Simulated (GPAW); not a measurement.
**Se K-edge XANES of CaSe (Fm-3m)**

Aim: the near-edge shape at the Se K edge of CaSe (Fm-3m), and what the core hole does to it.

Program: GPAW 26.7.0. Level of theory: X-ray absorption from dipole matrix elements to empty bands, plane-wave PAW LDA. Results are calculated unless marked as measured.

The database entry behind the starting cell differs from later determinations by our own check (0.1 to 0.3 % short, probably kX units), so it need not match the best structure at ambient conditions.

## (1) Starting point

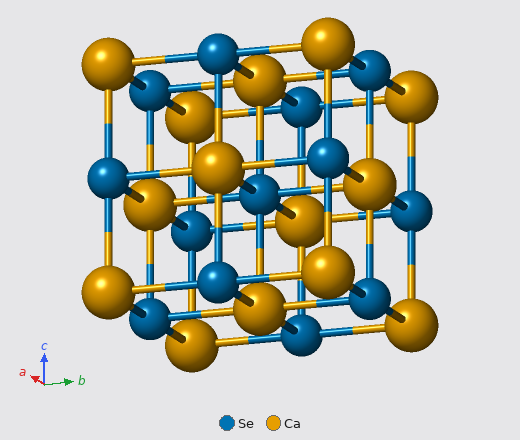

The starting structure, seen from a free direction (selenium blue, calcium orange). This picture shows the conventional cell, with its axes. Some periodic images of atoms are drawn too.

As a file:

```
Se Ca
1.0
     0.00000    2.95600    2.95600
     2.95600    0.00000    2.95600
     2.95600    2.95600    0.00000
Se Ca
1 1
Direct
  0.50000 0.50000 0.50000
  0.00000 0.00000 0.00000
```

## (2) Ground state of the crystal

A plain self-consistent run shows whether there is a gap, which decides the set-up of the core-hole run.

Input file scf.py:

```python
import numpy as np
from ase import Atoms
from ase.parallel import parprint, paropen
from gpaw import GPAW, PW, FermiDirac, Mixer, MixerDif, setup_paths
from gpaw.test import gen
setup_paths.insert(0, '.')
gen('Se', name='nch1s', xcname='LDA', corehole=(1, 0, 0), write_xml=True)
from gpaw.mpi import world
world.barrier()

atoms = Atoms('SeCa',
    cell=[[0, 2.956, 2.956],
     [2.956, 0, 2.956],
     [2.956, 2.956, 0]],
    scaled_positions=[[0.5, 0.5, 0.5],
     [0, 0, 0]],
    pbc=True)
atoms.calc = calc = GPAW(legacy_gpaw=True, mode=PW(430, force_complex_dtype=True), xc='LDA', setups={0: 'nch1s'},
    kpts={'size': (7, 7, 7), 'gamma': True}, occupations=FermiDirac(0.05),
    charge=0, mixer=Mixer(0.1, 5, 50), maxiter=150,
    convergence={'density': 0.0001, 'eigenstates': 1e-6}, txt='scf.txt')
energy = atoms.get_potential_energy() + calc.get_reference_energy()
ef = calc.get_fermi_level()
out = dict(energy=energy, fermi=ef, forces=atoms.get_forces().tolist())
parprint(f'all-electron energy {energy:.4f} eV, Fermi level {ef:.4f} eV')
ev = np.array([[calc.get_eigenvalues(k, s) for k in range(len(calc.get_ibz_k_points()))] for s in range(calc.get_number_of_spins())])
out['homo'], out['lumo'], out['counts'] = ev[ev < ef].max(), ev[ev > ef].min(), sorted(set((ev < ef).sum((0, 2)).tolist()))
out['filled'] = (ev[:, 0] < ef).sum(1).tolist()
import json
with paropen('out.json', 'w') as f:
    json.dump(out, f)
```

Launch:

```
$ OMP_NUM_THREADS=1 mpirun -n 4 gpaw python scf.py
```

Numbers of over 12 decimals in the logs are rounded to 6 here.

The program printed:

```text
Input parameters:
  convergence: {density: 0.0001,
                eigenstates: 1e-06}
  kpts: {gamma: True,
         size: (7, 7, 7)}
  maxiter: 150
  mixer: {backend: pulay,
          beta: 0.1,
          method: separate,
          nmaxold: 5,
          weight: 50}
  mode: {ecut: 430.0,
         force_complex_dtype: True,
         name: pw}
  occupations: {fixmagmom: False,
                name: fermi-dirac,
                width: 0.05}
  setups: {0: nch1s}

Initialize ...

[... PAW data sets ...]

Reference energy: -84483.586489  # eV

Spin-paired calculation

[... convergence settings ...]
Symmetries present (total): 48
  [... symmetry matrices ...]

343 k-points: 7 x 7 x 7 Monkhorst-Pack grid
20 k-points in the irreducible part of the Brillouin zone
       k-points in crystal coordinates                weights
   0:     0.00000000    0.00000000    0.00000000          1/343
   1:     0.14285714    0.14285714    0.00000000          6/343
   2:     0.14285714    0.14285714    0.14285714          8/343
   3:     0.28571429    0.14285714    0.14285714         12/343
   4:     0.28571429    0.28571429    0.00000000          6/343
   5:     0.28571429    0.28571429    0.14285714         24/343
   6:     0.28571429    0.28571429    0.28571429          8/343
   7:     0.42857143   -0.28571429   -0.28571429         12/343
   8:     0.42857143    0.28571429   -0.42857143         48/343
   9:     0.42857143    0.28571429   -0.28571429         24/343
          ...
  19:     0.42857143    0.42857143    0.42857143          8/343

Wave functions: Plane wave expansion
  Cutoff energy: 430.000 eV
  Number of coefficients (min, max): 1022, 1059
  Pulay-stress correction: 0.000000 eV/Ang^3 (de/decut=0.000000)
  Using FFTW library
  Wavefunction extrapolation:
    Improved wavefunction reuse through dual PAW basis

Occupation numbers: Fermi-Dirac:
  width: 0.0500  # eV

Eigensolver
   Davidson(niter=2)

Densities:
  Coarse grid: 20*20*20 grid
  Fine grid: 40*40*40 grid
  Total Charge: 0.000000

Density mixing:
  Method: separate
  Backend: pulay
  Linear mixing parameter: 0.1
  old densities: 5
  Width of damping distribution: 1.1
  Damping of long wavelength oscillations: 50

[... Hamiltonian set-up ...]
Number of atoms: 2
Number of atomic orbitals: 9
Number of bands in calculation: 9
Number of valence electrons: 16
Bands to converge: occupied

... initialized

Initializing position-dependent things.

Density initialized from atomic densities
Creating initial wave functions:
  9 bands from LCAO basis set

                Se

       Ca

Atomic positions and initial magnetic moments

Positions:
   0 Se     2.956000    2.956000    2.956000    ( 0.0000,  0.0000,  0.0000)
   1 Ca     0.000000    0.000000    0.000000    ( 0.0000,  0.0000,  0.0000)

Unit cell:
           periodic     x           y           z      points  spacing
  1. axis:    yes    0.000000    2.956000    2.956000    20     0.1707
  2. axis:    yes    2.956000    0.000000    2.956000    20     0.1707
  3. axis:    yes    2.956000    2.956000    0.000000    20     0.1707

  Lengths:   4.180415   4.180415   4.180415
  Angles:   60.000000  60.000000  60.000000

Effective grid spacing dv^(1/3) = 0.1862

iter:   1   -10.563707
iter:   2   -10.644416   -0.74  -1.14
iter:   3   -10.632544   -1.22  -1.26
iter:   4   -10.677414   -1.39  -1.44
iter:   5   -10.650545   -2.61  -1.81
iter:   6   -10.642253   -3.03  -2.03
iter:   7   -10.643598   -4.32  -2.47
iter:   8   -10.641669c  -3.22  -2.36
iter:   9   -10.641697c  -4.36  -3.43
iter:  10   -10.641746c  -4.76  -3.43
iter:  11   -10.641701c  -5.82  -3.16
iter:  12   -10.641692c  -6.53c -3.36
iter:  13   -10.641696c  -7.57c -3.46
iter:  14   -10.641676c  -5.51  -3.42
iter:  15   -10.641681c  -5.38  -3.97
iter:  16   -10.641675c  -6.22c -3.62
iter:  17   -10.641675c  -7.79c -4.64c

Converged after 17 iterations.

Dipole moment: (0.000000, -0.000000, 0.000000) |e|*Ang

Energy contributions relative to reference atoms: (reference = -84483.586489)

Kinetic:        +11.110834
Potential:       -8.965935
External:        +0.000000
XC:             -12.143022
Entropy (-ST):   -0.000000
Local:           -0.643553
SIC:             +0.000000
--------------------------
Free energy:    -10.641675
Extrapolated:   -10.641675

Showing only first 2 kpts
 Kpt  Band  Eigenvalues  Occupancy
  0     6      4.23880    2.00000
  0     7      4.23880    2.00000
  0     8      7.34398    0.00000

  1     6      3.94473    2.00000
  1     7      3.94473    2.00000
  1     8      8.01954    0.00000

Fermi level: 5.44176

Gap: 2.402 eV
Transition (v -> c):
  (s=0, k=0, n=7, [0.00, 0.00, 0.00]) -> (s=0, k=15, n=8, [0.43, 0.43, -0.14])
Direct/indirect transitions are different
Direct gap: 3.105 eV
Transition at: (s=0, k=0, n=7, [0.00, 0.00, 0.00])

Forces in eV/Ang:
  0 Se    0.00000   -0.00000   -0.00000
  1 Ca    0.00000   -0.00000   -0.00000
Scalar-relativistic atomic LDA calculation for Se (Selenium, Z=34)
Core hole in 1s state (1s occupation: 2.0)
600 radial gridpoints.
|------------------------------------------------|
|------------------------------------------------|
[... the atom generator's iteration count ...]

Energy contributions:
-------------------------
Kinetic:    +2473.673807
XC:           -84.568572
Potential:  -4815.191637
-------------------------
Total:      -2426.086403

state      eigenvalue         ekin         rmax
-----------------------------------------------
1s^2.0 :  -458.454063   585.610500        0.029
2s^2.0 :   -58.944272   113.958427        0.165
2p^6.0 :   -51.926385   111.024402        0.132
3s^2.0 :    -7.811225    26.858720        0.503
3p^6.0 :    -5.612216    24.321149        0.500
3d^10.0:    -1.962010    19.216000        0.451
4s^2.0 :    -0.642093     3.714776        1.502
4p^4.0 :    -0.244602     2.288913        1.798
-----------------------------------------------
(units: Bohr and Hartree)

Generating PAW setup
Kinetic energy of the core from tauc = 2487.595922
Cutoffs:
rc(s)=1.600
rc(p)=1.900
rc(d)=1.600
rc(vbar)=1.440
rc(comp)=1.600
rc(nct)=1.900

Kinetic energy of the core states: 2457.088603
Charge: 0.0
Core electrons: 28.0
Valence electrons: 6.0
Pseudo-core charge: 1.089569
Shape function alpha=3.906
Pseudo-electron charge 7.390631
state    eigenvalue         norm
--------------------------------
4s(2) :    -0.642093     1.095786
*s    :     0.357907
4p(4) :    -0.244602     1.027373
*p    :     0.755398
*d    :     0.000000
--------------------------------

Diagonalizing with gridspacing h=0.050

state   all-electron     PAW
-------------------------------
4s:      -0.642093    -0.642657
4p:      -0.244602    -0.244988
*d:                    0.040490
*f:                    0.073581
-------------------------------
all-electron energy -84494.2282 eV, Fermi level 5.4418 eV
```

Run time: 3.4 s. Hardware: 4 MPI ranks of Arm Neoverse V2, shared host; peak memory 0.16 GiB; 13 s of CPU time.

The mesh shows a gap of 2.40 eV, so the hole is first treated in a charged cell, without the excited electron.

## (3) Spectrum without a core hole, Se atom 1

This cheap baseline ignores the attraction of the hole: it shows the absorber's empty states as they are in the ground state. The data set with a hole of occupation 0 only carries the core orbital.

The absorber has 6 Ca at 2.96 Å (octahedral, site symmetry m-3m).

Input file xas.py:

```python
import numpy as np
from ase import Atoms
from ase.parallel import parprint, paropen
from gpaw import GPAW, PW, FermiDirac, Mixer, MixerDif, setup_paths
from gpaw.test import gen
setup_paths.insert(0, '.')
gen('Se', name='nch1s', xcname='LDA', corehole=(1, 0, 0), write_xml=True)
from gpaw.mpi import world
world.barrier()

atoms = Atoms('SeCa',
    cell=[[0, 2.956, 2.956],
     [2.956, 0, 2.956],
     [2.956, 2.956, 0]],
    scaled_positions=[[0.5, 0.5, 0.5],
     [0, 0, 0]],
    pbc=True)
atoms.calc = calc = GPAW(legacy_gpaw=True, mode=PW(430, force_complex_dtype=True), xc='LDA', setups={0: 'nch1s'},
    kpts={'size': (7, 7, 7), 'gamma': True}, occupations=FermiDirac(0.02),
    charge=0, mixer=Mixer(0.1, 5, 50), maxiter=150,
    convergence={'density': 0.0001, 'eigenstates': 1e-6}, txt='scf.txt')
energy = atoms.get_potential_energy() + calc.get_reference_energy()
ef = calc.get_fermi_level()
out = dict(energy=energy, fermi=ef, forces=atoms.get_forces().tolist())
parprint(f'all-electron energy {energy:.4f} eV, Fermi level {ef:.4f} eV')
ev = np.array([[calc.get_eigenvalues(k, s) for k in range(len(calc.get_ibz_k_points()))] for s in range(calc.get_number_of_spins())])
out['homo'], out['lumo'], out['counts'] = ev[ev < ef].max(), ev[ev > ef].min(), sorted(set((ev < ef).sum((0, 2)).tolist()))
out['filled'] = (ev[:, 0] < ef).sum(1).tolist()

from ase.units import Ha
from gpaw.xas import dipole_matrix_elements
nb = int(calc.get_number_of_electrons() / 2) + 34
top = nb
nscf = calc.fixed_density(kpts={'size': (6, 6, 6), 'gamma': True},
    convergence={'eigenstates': 1.0}, txt='nscf.txt')
nscf.diagonalize_full_hamiltonian(nbands=nb)
cell = atoms.cell.array
ops = [cell.T @ U.T @ np.linalg.inv(cell.T) for U in nscf.wfs.kd.symmetry.op_scc]
filled = [8]  # bands filled in the ground state, by spin
E = np.arange(-25, 34, 0.1)
fwhm = np.interp(E, [4, 25], [2.33, 3.5])
Y, X, zero, highest = 0, 0, 1e9, 1e9
for spin in range(nscf.get_number_of_spins()):
    wfs = nscf.wfs
    A = dipole_matrix_elements(wfs.setups[0])
    eps = np.zeros((wfs.kd.nibzkpts, nb))
    d = np.zeros((3, A.shape[1], wfs.kd.nibzkpts, nb), complex)
    for kpt in wfs.kpt_u:
        if kpt.s == spin and 0 in kpt.P_ani:
            eps[kpt.k] = kpt.eps_n * Ha
            d[:, :, kpt.k] = (kpt.weight * wfs.nspins / 2) ** 0.5 * np.inner(A, kpt.P_ani[0])
    world.sum(eps)
    world.sum(d)
    T = np.einsum('amkn,bmkn->abkn', d, d.conj()).real
    T = sum(np.einsum('ai,ijkn,bj->abkn', R, T, R) for R in ops) / len(ops)
    empty = np.ones_like(eps, bool) & (np.arange(nb) >= filled[spin])
    zero, highest = min(zero, eps[empty].min()), min(highest, eps[:, top - 1].min())
    lines = [(eps, T, empty)] if spin == 0 else lines + [(eps, T, empty)]
for eps, T, empty in lines:
    f = np.einsum('aakn->akn', T).reshape(3, -1)
    x = eps.ravel() - zero
    w = np.interp(x, E, fwhm) / 2.35482
    g = np.exp(-0.5 * ((E[:, None] - x) / w) ** 2) / (w * (2 * np.pi) ** 0.5)
    Y = Y + (f * empty.ravel()) @ g.T
    X = X + (f * ~empty.ravel()) @ g.T
out.update(E=E.round(2).tolist(), xas=Y.tolist(), xes=X.tolist(), zero=zero, valid=highest - zero, nk=len(eps), nb=nb)
for i in range(0, len(E), 10):
    parprint(f'{E[i]:7.2f}', *(f'{v:10.3e}' for v in Y[:, i]))
import json
with paropen('out.json', 'w') as f:
    json.dump(out, f)
```

Launch:

```
$ OMP_NUM_THREADS=1 mpirun -n 4 gpaw python xas.py
```

The program printed:

```text
Input parameters:
  convergence: {density: 0.0001,
                eigenstates: 1e-06}
  kpts: {gamma: True,
         size: (7, 7, 7)}
  maxiter: 150
  mixer: {backend: pulay,
          beta: 0.1,
          method: separate,
          nmaxold: 5,
          weight: 50}
  mode: {ecut: 430.0,
         force_complex_dtype: True,
         name: pw}
  occupations: {fixmagmom: False,
                name: fermi-dirac,
[...]
*p    :     0.755398
*d    :     0.000000
--------------------------------

Diagonalizing with gridspacing h=0.050

state   all-electron     PAW
-------------------------------
4s:      -0.642093    -0.642657
4p:      -0.244602    -0.244988
*d:                    0.040490
*f:                    0.073581
-------------------------------
all-electron energy -84494.2282 eV, Fermi level 5.4418 eV
[...]
32.00  8.246e-08  8.246e-08  8.246e-08
  33.00  6.436e-08  6.436e-08  6.436e-08
[key lines of the parts left out:]
Converged after 17 iterations.
Dipole moment: (0.000000, -0.000000, 0.000000) |e|*Ang
Free energy:    -10.641675
Fermi level: 5.44176
```

The job ended after 15 s (4 MPI ranks; peak memory 0.3 GiB).

The Se K spectrum, Se atom 1, no core hole (energy from the lowest empty level; intensity scaled to a mean of 1 over the first 20 eV):

| E (eV) | intensity |
| --- | --- |
| -2.0 | 0.00 |
| -0.5 | 0.04 |
| 1.0 | 0.28 |
| 2.5 | 0.81 |
| 4.0 | 1.22 |
| 5.5 | 1.43 |
| 7.0 | 2.03 |
| 8.5 | 1.68 |
| 10.0 | 0.83 |
| 11.5 | 0.66 |
| 13.0 | 0.57 |
| 14.5 | 0.76 |
| 16.0 | 1.07 |
| 17.5 | 0.91 |
| 19.0 | 0.85 |
| 20.5 | 0.99 |
| 22.0 | 1.00 |
| 23.5 | 1.20 |
| 25.0 | 1.50 |
| 26.5 | 1.32 |
| 28.0 | 0.85 |
| 29.5 | 0.78 |

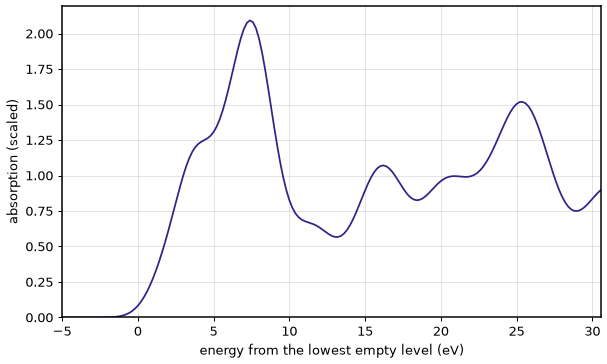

The Se K edge, Se atom 1, no core hole: main maxima at 7.4, 16.2 and 25.4 eV.

Main maxima below 30 eV (height): 7.4 eV (2.09), 16.2 eV (1.07) and 25.4 eV (1.52). A K edge sees empty p states on the absorber.

The same matrix elements for filled bands give the Se K emission of Se atom 1 (ground-state approximation; energy from the lowest empty level, largest value 1):

| E (eV) | emission |
| --- | --- |
| -24.0 | 0.00 |
| -22.5 | 0.00 |
| -21.0 | 0.00 |
| -19.5 | 0.00 |
| -18.0 | 0.00 |
| -16.5 | 0.00 |
| -15.0 | 0.00 |
| -13.5 | 0.00 |
| -12.0 | 0.00 |
| -10.5 | 0.00 |
| -9.0 | 0.00 |
| -7.5 | 0.00 |
| -6.0 | 0.12 |
| -4.5 | 0.65 |
| -3.0 | 0.97 |
| -1.5 | 0.30 |
| 0.0 | 0.01 |
| 1.5 | 0.00 |
| 3.0 | 0.00 |

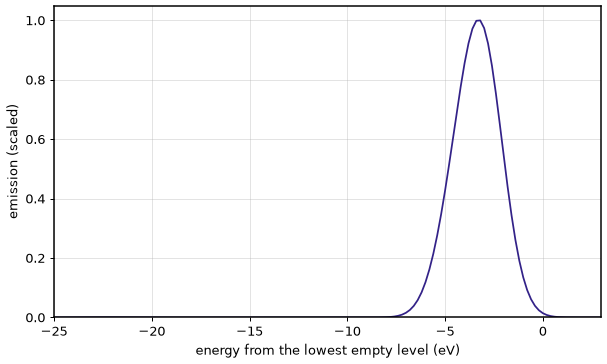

X-ray emission from the filled bands.

Emission maxima: -3.2 eV (1.00).

## (4) Supercell without a hole, the energy reference

The photon energy needs a difference of total energies, so the cell and mesh of the coming hole run are first run without a hole.

scf.py: that of step 2 with these lines changed.

```diff
@@ -10,11 +10,21 @@
 
-atoms = Atoms('SeCa',
-    cell=[[0, 2.956, 2.956],
-     [2.956, 0, 2.956],
-     [2.956, 2.956, 0]],
-    scaled_positions=[[0.5, 0.5, 0.5],
-     [0, 0, 0]],
+atoms = Atoms('Se6Ca6',
+    cell=[[-2.956, -2.956, -5.912],
+     [-2.956, -2.956, 5.912],
+     [-2.956, 5.912, 2.956]],
+    scaled_positions=[[0.25, 0.75, 0],
+     [0.91666667, 0.75, 0.33333333],
+     [0.75, 0.25, 0],
+     [0.58333333, 0.75, 0.66666667],
+     [0.41666667, 0.25, 0.33333333],
+     [0.08333333, 0.25, 0.66666667],
+     [0, 0, 0],
+     [0.66666667, 0, 0.33333333],
+     [0.5, 0.5, 0],
+     [0.33333333, 0, 0.66666667],
+     [0.16666667, 0.5, 0.33333333],
+     [0.83333333, 0.5, 0.66666667]],
     pbc=True)
 atoms.calc = calc = GPAW(legacy_gpaw=True, mode=PW(430, force_complex_dtype=True), xc='LDA', setups={0: 'nch1s'},
-    kpts={'size': (7, 7, 7), 'gamma': True}, occupations=FermiDirac(0.05),
+    kpts={'size': (3, 3, 3), 'gamma': True}, occupations=FermiDirac(0.02),
     charge=0, mixer=Mixer(0.1, 5, 50), maxiter=150,
```

Launch:

```
$ OMP_NUM_THREADS=1 mpirun -n 4 gpaw python scf.py
```

The program printed:

```text
Input parameters:
  convergence: {density: 0.0001,
                eigenstates: 1e-06}
  kpts: {gamma: True,
         size: (3, 3, 3)}
  maxiter: 150
  mixer: {backend: pulay,
          beta: 0.1,
          method: separate,
          nmaxold: 5,
          weight: 50}
  mode: {ecut: 430.0,
         force_complex_dtype: True,
         name: pw}
  occupations: {fixmagmom: False,
                name: fermi-dirac,
[...]
4s(2) :    -0.642093     1.095786
*s    :     0.357907
4p(4) :    -0.244602     1.027373
*p    :     0.755398
*d    :     0.000000
--------------------------------

Diagonalizing with gridspacing h=0.050

state   all-electron     PAW
-------------------------------
4s:      -0.642093    -0.642657
4p:      -0.244602    -0.244988
*d:                    0.040490
*f:                    0.073581
-------------------------------
all-electron energy -506965.3687 eV, Fermi level 5.4418 eV
[key lines of the parts left out:]
Converged after 17 iterations.
Dipole moment: (0.000000, 0.000000, -0.000000) |e|*Ang
Free energy:    -63.849761
Fermi level: 5.44177
```

It took 26 s on 4 MPI ranks; peak memory 0.24 GiB; 1.7 min of CPU time.

Reference energy: -506965.369 eV with the cores included.

[end of part 1 of 2]

[Banner, clock and machine lines of the logs are left out without a mark of their own.]

[Logs are printed without paths, hosts, clocks, repeated set-up lines and the standing remarks that a program may print on its own settings, such as how far it seeks lower states.]

[Hosts, paths, dates, database ids (printed as entryN), source tags and the programs' standing remarks are cut or masked in the printed files.]

[Lists of maxima count a maximum above −3 eV only where it reaches 4 % of the highest in the window and stands out from its surroundings by 2 % of it (1.5 % where it reaches 55 %); shoulders and weaker maxima are passed over, and of the rest the first, up to two pre-edge ones and the few strongest are named.]
